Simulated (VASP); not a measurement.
# Atomic motion in the optical modes of Hg₂Br₂

Kuzminite (Hg₂Br₂), tetragonal, space group I4/mmm (No. 139), with a = 4.454 Å and c = 11.182 Å. The arrows show how the atoms move in one of the vibrations at the zone centre; half a period later all arrows turn round. Modes computed with PBEsol+D3(BJ) in VASP (6 × 6 × 6 k-points), at the computed lattice constants.

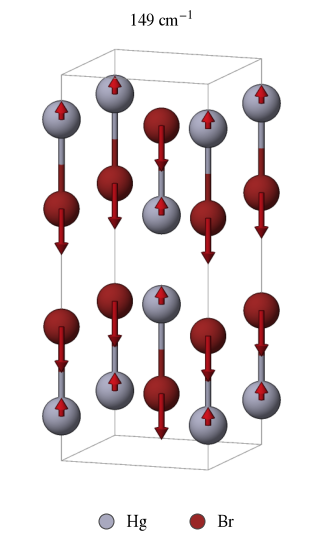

The mode at 149 cm⁻¹: Br has 72 % of the kinetic energy.

Run time: 4.1 min on 4 MPI ranks of Intel Xeon Platinum 8488C (Sapphire Rapids), shared host (VASP, finite displacements, PBEsol+D3(BJ), HgBr, 4 atoms, k-mesh 6×6×6, cutoff 450 eV).
